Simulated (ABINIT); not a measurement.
# BaTe: electron–phonon self-energy of the band edges in ABINIT, part 2 of 4

Aim: the zero-point and thermal shift of the gap of BaTe in non-adiabatic Allen–Heine–Cardona theory.

ABINIT 10.8.3; DFT LDA, scalar-relativistic, plane waves, PseudoDojo norm-conserving pseudopotentials.

So far. Step 3 (Ground state): The run ends at a pressure of -0.01 GPa. Step 4 (Phonons and first-order potentials): The ε∞ is isotropic, 7.57. The relaxed cell has a = 6.884 Å (conventional setting).

The database entry behind the starting cell differs from later determinations by our own check (about 2.5 % short), so it need not match the best structure at ambient conditions.

## Step 7: Self-energy, k-mesh 8×8×8, fine mesh 8×8×8

A denser mesh for the sum, with the potentials interpolated from the coarse one.

Input file eph_q8.abi:

```
# electron-phonon self-energy
optdriver 7
eph_task 4
getddb_filepath "merged_DDB"
getdvdb_filepath "merged_DVDB"
getwfk_filepath "nscf8_23o_WFK"
getpot_filepath "gso_POT"
ddb_ngqpt 4 4 4
eph_ngqpt_fine 8 8 8
eph_stern 1
eph_intmeth 1
zcut 0.01 eV
tmesh 0.0 100.0 9
gw_qprange 0
symsigma 1
eph_frohl_ntheta 12
nfreqsp 241
freqspmax 2.4 eV
prtphdos 0
mixprec 1
boxcutmin 1.1
tolwfr 1.0d-14

# basis, mesh and filling
ecut 41.0
ngkpt 8 8 8
nshiftk 1
shiftk 0.0 0.0 0.0
istwfk *1
occopt 1
nband 23
nstep 100
diemac 9.0
prtebands 0
prtgsr 0

# cell and atoms
acell 3*1.0 Angstrom
rprim 
    -3.442025864 0.0 3.442025864
    0.0 3.442025864 3.442025864
    -3.442025864 3.442025864 0.0
ntypat 2
znucl 56 52
natom 2
typat 1 2
xred 
    0.0 0.0 0.0
    0.5 0.5 0.5
pp_dirpath "./pseudo"
pseudos "Ba.upf, Te.upf"
```

Command:

```console
OMP_NUM_THREADS=1 mpirun -n 4 abinit eph_q8.abi > eph_q8.log
```

Numbers of over 12 decimals in the logs are rounded to 6 here.

What it wrote:

```text
[banners, grids, parts of the stress and lines that vanish by symmetry left out]
- input  file    -> eph_q8.abi
- output file    -> eph_q8.abo
- root for input  files -> eph_q8i
[...]
Symmetries : space group Fm -3 m (#225); Bravais cF (face-center cubic)
[...]
mpw =        6934          nfft =       27000          nkpt =          29
[...]
== DATASET  1 ==================================================================
[...]
cutoff_energies: {ecut:  41.0, pawecutdg:  -1.0, }
[...]
Dielectric Tensor and Effective Charges
[...]
Effective charge tensors after
[...]
Integrating Frohlich model in small sphere around Gamma to accelerate qpt convergence
[...]
Phonon-resolved contributions to Sigma^{FM}(w=e_KS):
[...]
Final results in eV.
[...]
Phonon-resolved contributions to Sigma^{FM}(w=e_KS):
[...]
fcart      0.0000000000E+00  0.0000000000E+00  0.0000000000E+00
           strten      0.0000000000E+00  0.0000000000E+00  0.0000000000E+00
================================================================================
```

Wall time 36 s (4 MPI ranks of Arm Neoverse V1, shared host); peak memory 0.19 GiB.

Bands 1 to 13 are filled; E_QP and Z are left blank where the level sits near a pole and the linearised equation fails. Self energy, by row:

```
T (K)   k1   k2  k3  band  E_KS (eV)  E_QP (eV)  E_QP - E_KS (eV)  Re Sigma(E_KS) (eV)  Im Sigma(E_KS) (eV)      Z  Fan-Migdal (eV)  Debye-Waller (eV)
    0    0    0   0    11      3.787       3.83             0.043                0.045                    0  0.964           -0.026              0.071
    0    0    0   0    12      3.787       3.83             0.043                0.045                    0  0.964           -0.026              0.071
    0    0    0   0    13      3.787       3.83             0.043                0.045                    0  0.964           -0.026              0.071
    0    0    0   0    14      6.603       6.57            -0.033               -0.044               -0.004  0.745           -0.176              0.132
    0    0    0   0    15      6.603       6.57            -0.033               -0.044               -0.004  0.745           -0.176              0.132
    0    0    0   0    16      6.603       6.57            -0.033               -0.044               -0.004  0.745           -0.176              0.132
  300    0    0   0    11      3.787      3.848             0.061                0.071               -0.002  0.861            -0.42              0.491
  300    0    0   0    12      3.787      3.848             0.061                0.071               -0.002  0.861            -0.42              0.491
  300    0    0   0    13      3.787      3.848             0.061                0.071               -0.002  0.861            -0.42              0.491
  300    0    0   0    14      6.603      6.544            -0.059               -0.083               -0.036  0.708           -0.995              0.911
  300    0    0   0    15      6.603      6.544            -0.059               -0.083               -0.036  0.708           -0.995              0.911
  300    0    0   0    16      6.603      6.544            -0.059               -0.083               -0.036  0.708           -0.995              0.911
  600    0    0   0    11      3.787      3.866             0.079                0.104               -0.003  0.756           -0.871              0.975
  600    0    0   0    12      3.787      3.866             0.079                0.104               -0.003  0.756           -0.871              0.975
  600    0    0   0    13      3.787      3.866             0.079                0.104               -0.003  0.756           -0.871              0.975
  600    0    0   0    14      6.603      6.501            -0.102               -0.132               -0.078  0.773           -1.943              1.811
  600    0    0   0    15      6.603      6.501            -0.102               -0.132               -0.078  0.773           -1.943              1.811
  600    0    0   0    16      6.603      6.501            -0.102               -0.132               -0.078  0.773           -1.943              1.811
    0  0.5  0.5   0    12      3.413      3.454             0.042                0.051               -0.004  0.813           -0.029               0.08
    0  0.5  0.5   0    13      3.413      3.454             0.042                0.051               -0.004  0.813           -0.029               0.08
    0  0.5  0.5   0    14      5.103      5.067            -0.036               -0.037                    0  0.979           -0.154              0.117
  300  0.5  0.5   0    12      3.413      3.462             0.049                0.084               -0.018  0.587           -0.472              0.556
  300  0.5  0.5   0    13      3.413      3.462             0.049                0.084               -0.018  0.587           -0.472              0.556
  300  0.5  0.5   0    14      5.103      5.079            -0.024               -0.026               -0.001  0.906           -0.836               0.81
  600  0.5  0.5   0    12      3.413          -                 -                0.127               -0.036      -           -0.979              1.106
  600  0.5  0.5   0    13      3.413          -                 -                0.127               -0.036      -           -0.979              1.106
  600  0.5  0.5   0    14      5.103       5.09            -0.013               -0.016               -0.002   0.83           -1.626              1.611
```

Non-adiabatic Allen-Heine-Cardona theory, fixed cell. Table of shift of the fundamental gap, on the mass shell by temperature:

```
temperature (K)  shift of the fundamental gap, on the mass shell (meV)
              0                                                    -82
            100                                                    -83
            200                                                    -90
            300                                                    -97
            400                                                   -105
            500                                                   -112
            600                                                   -120
            700                                                   -127
            800                                                   -136
```

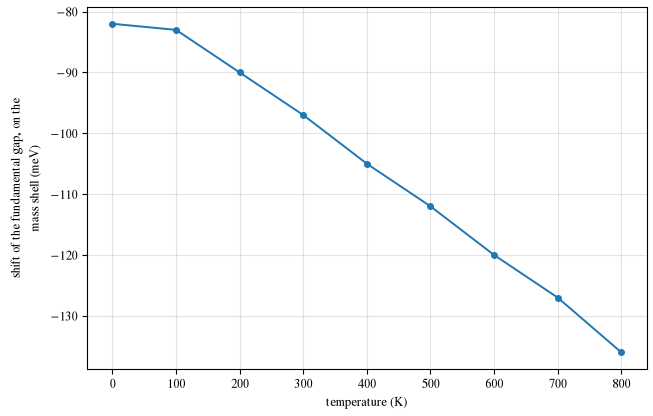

Shift of the fundamental gap, on the mass shell against temperature.

On the mass shell the zero-point shift moves by +65 meV from the mesh before.

## Step 8: The electron–phonon self-energy, k-mesh 16×16×16, fine mesh 16×16×16

A denser mesh for the sum, with the potentials interpolated from the coarse one.

eph_q16.abi, as its differences from eph_q8.abi of step 7:

```diff
@@ -5,6 +5,6 @@
 getdvdb_filepath "merged_DVDB"
-getwfk_filepath "nscf8_23o_WFK"
+getwfk_filepath "nscf16_23o_WFK"
 getpot_filepath "gso_POT"
 ddb_ngqpt 4 4 4
-eph_ngqpt_fine 8 8 8
+eph_ngqpt_fine 16 16 16
 eph_stern 1
@@ -25,3 +25,3 @@
 ecut 41.0
-ngkpt 8 8 8
+ngkpt 16 16 16
 nshiftk 1
```

Command:

```console
OMP_NUM_THREADS=1 mpirun -n 4 abinit eph_q16.abi > eph_q16.log
```

What it wrote:

```text
[banners, grids, parts of the stress and lines that vanish by symmetry left out]
- input  file    -> eph_q16.abi
- output file    -> eph_q16.abo
- root for input  files -> eph_q16i
[...]
Symmetries : space group Fm -3 m (#225); Bravais cF (face-center cubic)
[...]
mpw =        6934          nfft =       27000          nkpt =         145
[...]
== DATASET  1 ==================================================================
[...]
cutoff_energies: {ecut:  41.0, pawecutdg:  -1.0, }
[...]
Dielectric Tensor and Effective Charges
[...]
Effective charge tensors after
[...]
Integrating Frohlich model in small sphere around Gamma to accelerate qpt convergence
[...]
Phonon-resolved contributions to Sigma^{FM}(w=e_KS):
[...]
Final results in eV.
[...]
Phonon-resolved contributions to Sigma^{FM}(w=e_KS):
[...]
fcart      0.0000000000E+00  0.0000000000E+00  0.0000000000E+00
           strten      0.0000000000E+00  0.0000000000E+00  0.0000000000E+00
================================================================================
```

It took 2.7 min on 4 MPI ranks; peak memory 0.47 GiB.

Bands 1 to 13 are filled; E_QP and Z are left blank where the level sits near a pole and the linearised equation fails. Self energy, by row:

```
T (K)   k1   k2  k3  band  E_KS (eV)  E_QP (eV)  E_QP - E_KS (eV)  Re Sigma(E_KS) (eV)  Im Sigma(E_KS) (eV)      Z  Fan-Migdal (eV)  Debye-Waller (eV)
    0    0    0   0    11      3.787      3.815             0.028                0.031               -0.001  0.914            -0.04              0.071
    0    0    0   0    12      3.787      3.815             0.028                0.031               -0.001  0.914            -0.04              0.071
    0    0    0   0    13      3.787      3.815             0.028                0.031               -0.001  0.914            -0.04              0.071
    0    0    0   0    14      6.603      6.575            -0.029               -0.032                -0.01  0.906           -0.164              0.133
    0    0    0   0    15      6.603      6.575            -0.029               -0.032                -0.01  0.906           -0.164              0.133
    0    0    0   0    16      6.603      6.575            -0.029               -0.032                -0.01  0.906           -0.164              0.133
  300    0    0   0    11      3.787      3.835             0.048                 0.07               -0.005  0.679           -0.439               0.51
  300    0    0   0    12      3.787      3.835             0.048                 0.07               -0.005  0.679           -0.439               0.51
  300    0    0   0    13      3.787      3.835             0.048                 0.07               -0.005  0.679           -0.439               0.51
  300    0    0   0    14      6.603      6.538            -0.065               -0.068               -0.056  0.966           -1.014              0.947
  300    0    0   0    15      6.603      6.538            -0.065               -0.068               -0.056  0.966           -1.014              0.947
  300    0    0   0    16      6.603      6.538            -0.065               -0.068               -0.056  0.966           -1.014              0.947
  600    0    0   0    11      3.787      3.849             0.062                0.123               -0.011  0.504           -0.891              1.013
  600    0    0   0    12      3.787      3.849             0.062                0.123               -0.011  0.504           -0.891              1.013
  600    0    0   0    13      3.787      3.849             0.062                0.123               -0.011  0.504           -0.891              1.013
  600    0    0   0    14      6.603          -                 -               -0.114               -0.115      -           -1.995              1.882
  600    0    0   0    15      6.603          -                 -               -0.114               -0.115      -           -1.995              1.882
  600    0    0   0    16      6.603          -                 -               -0.114               -0.115      -           -1.995              1.882
    0  0.5  0.5   0    12      3.413      3.443              0.03                0.038               -0.006  0.811           -0.043              0.081
    0  0.5  0.5   0    13      3.413      3.443              0.03                0.038               -0.006  0.811           -0.043              0.081
    0  0.5  0.5   0    14      5.103      5.082            -0.021               -0.022               -0.001  0.946           -0.141              0.118
  300  0.5  0.5   0    12      3.413      3.462             0.049                0.089               -0.028  0.551           -0.489              0.578
  300  0.5  0.5   0    13      3.413      3.462             0.049                0.089               -0.028  0.551           -0.489              0.578
  300  0.5  0.5   0    14      5.103      5.086            -0.017               -0.022               -0.003  0.778           -0.864              0.842
  600  0.5  0.5   0    12      3.413          -                 -                0.158               -0.056      -           -0.992               1.15
  600  0.5  0.5   0    13      3.413          -                 -                0.158               -0.056      -           -0.992               1.15
  600  0.5  0.5   0    14      5.103      5.087            -0.016               -0.025               -0.007  0.629           -1.699              1.673
```

Non-adiabatic Allen-Heine-Cardona theory, fixed cell. Table of shift of the fundamental gap, on the mass shell by temperature:

```
temperature (K)  shift of the fundamental gap, on the mass shell (meV)
              0                                                    -53
            100                                                    -59
            200                                                    -75
            300                                                    -92
            400                                                   -111
            500                                                   -129
            600                                                   -148
            700                                                   -167
            800                                                   -186
```

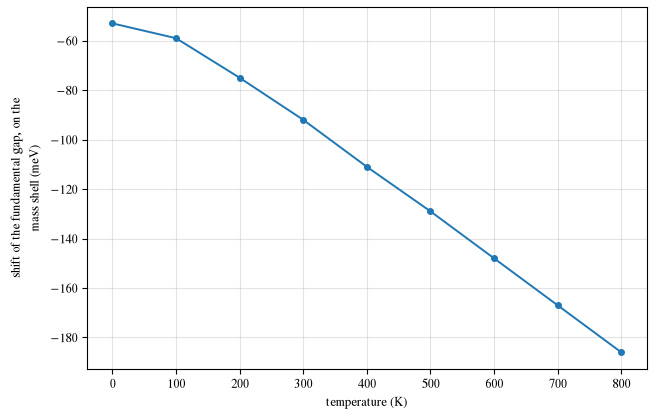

Shift of the fundamental gap, on the mass shell, plotted against temperature.

On the mass shell the zero-point shift moves by +29 meV from the mesh before.

## Step 9: Bands for the sum, k-mesh 24×24×24

The geometry of step 5 again, with the k-mesh changed.

Input file nscf24_23.abi:

```
# bands on the mesh of the sum
iscf -2
getden_filepath "gso_DEN"
tolwfr 1.0d-16
nbdbuf 4
prtwf 1

# basis, mesh and filling
ecut 41.0
ngkpt 24 24 24
nshiftk 1
shiftk 0.0 0.0 0.0
istwfk *1
occopt 1
nband 27
nstep 100
diemac 9.0
prtebands 0
prtgsr 0

# cell and atoms
acell 3*1.0 Angstrom
rprim 
    -3.442025864 0.0 3.442025864
    0.0 3.442025864 3.442025864
    -3.442025864 3.442025864 0.0
ntypat 2
znucl 56 52
natom 2
typat 1 2
xred 
    0.0 0.0 0.0
    0.5 0.5 0.5
pp_dirpath "./pseudo"
pseudos "Ba.upf, Te.upf"
```

The mesh is denser.

Command:

```console
OMP_NUM_THREADS=1 mpirun -n 4 abinit nscf24_23.abi > nscf24_23.log
```

What it wrote:

```text
[banners, grids, parts of the stress and lines that vanish by symmetry left out]
- input  file    -> nscf24_23.abi
- output file    -> nscf24_23.abo
- root for input  files -> nscf24_23i
[...]
Symmetries : space group Fm -3 m (#225); Bravais cF (face-center cubic)
[...]
mpw =        6951          nfft =      157464          nkpt =         413
[...]
== DATASET  1 ==================================================================
[...]
cutoff_energies: {ecut:  41.0, pawecutdg:  -1.0, }
[...]
-outvars: echo values of variables after computation
            acell      1.8897261259E+00  1.8897261259E+00  1.8897261259E+00 Bohr
================================================================================
```

Elapsed: 9 min, on 4 MPI ranks; peak memory 0.37 GiB; 36 min of CPU time.

[end of part 2 of 4]

[Launcher and loader lines and one remark on files are left out of these logs.]

[Logs are printed without paths, hosts, clocks, repeated set-up lines and the standing remarks that a program may print on its own settings, such as how far it seeks lower states.]

[Hosts, paths, dates, database ids (printed as entryN), source tags and the programs' standing remarks are cut or masked in the printed files.]
